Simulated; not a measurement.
# From density of states to photoemission: BaTe

BaTe in the cubic space group Fm3̄m, a = 6.820 Å. Computed with PBEsol (a plane-wave cutoff of 420 eV and 8 × 8 × 8 k-points); the density of states was taken on 12 × 12 × 12 k-points. Each shell's density of states is weighted with its atomic cross section and its angular factor (linearly polarised light, analyser at 10°) and broadened (Gaussian of 0.45 eV, Lorentzian of 0.05 eV growing by 0.03 eV per eV of depth).

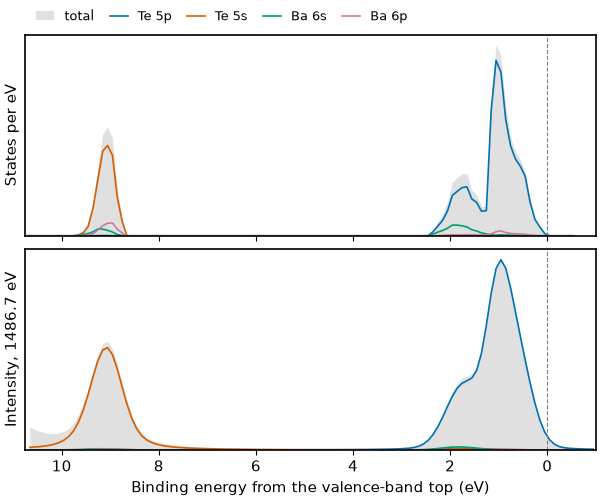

Of the filled states in the plot 21 % are Te 5s, but they give 31 % of the intensity that these states yield at 1486.7 eV, since their cross section per electron is the larger one. In the plot the spectrum peaks at 1.0 eV (Te 5p, 99 %) and 9.1 eV (Te 5s, 94 %). Other strong lines lie outside the plot: Ba 5p at 12.0 eV and Ba 5s at 26.7 eV. Spin–orbit coupling, left out here, splits the Ba 5p line. With the lifetime broadening chosen here, their tails reach into the plot and count in the shares.

The levels are Kohn–Sham ones, so measured peaks can lie elsewhere, and satellites and background are missing. The run has no spin–orbit coupling, which matters for Te.

Cost of the run (SCF, bands and DOS, PBEsol, BaTe, 2 atoms, k-mesh 8×8×8, cutoff 420 eV, dense mesh 12×12×12): 6.2 s of wall time on 2 threads of Arm Neoverse V2, shared host.
